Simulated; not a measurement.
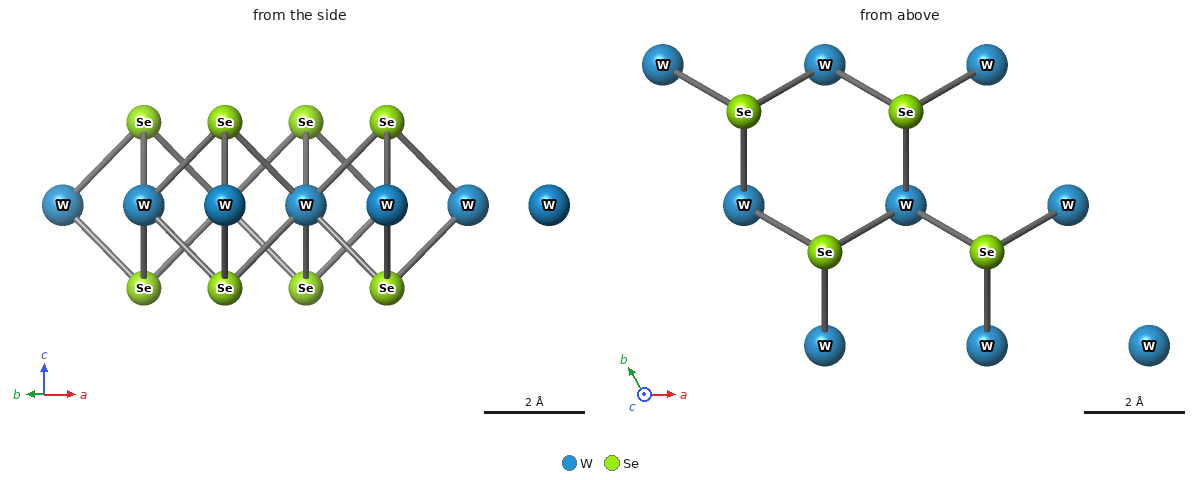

A ball-and-stick picture of a periodic sheet, seen from the side and from above. The surface normal points up in side views; the vacuum is left out. 2×2 cells are drawn in the plane, with atoms at the edges repeated.

The cell holds 1 W, 2 Se.

Question: With which atoms do the two faces end?

Answer: The top face ends in Se, the bottom face in Se. The two faces are alike.

Question: Estimate the thickness.

Answer: About 3.3 Å from the lowest to the highest atom.

Question: Name the atomic layers in order from the top face down.

Answer: Three planes: Se / W / Se.

Question: Describe the bonding.

Answer: W is linked to six Se in a trigonal prismatic arrangement at about 2.5 Å. Se is linked to three W in a trigonal pyramidal arrangement at about 2.5 Å. Not all metal-metal contacts are counted. The bonds build WSe2 layers parallel to the surface.

The starting point was a structure listed in the Materials Project. The cell was then strained or its atoms displaced on purpose. It went into a calculation with the program.

The run behind this (3 atoms in its input, 2 SCF iterations) took 48 s of wall time on one thread of Intel Xeon Platinum 8259CL (Skylake/Cascade Lake), with a peak memory of 0.48 GiB. The host was shared, and the program was a development build.
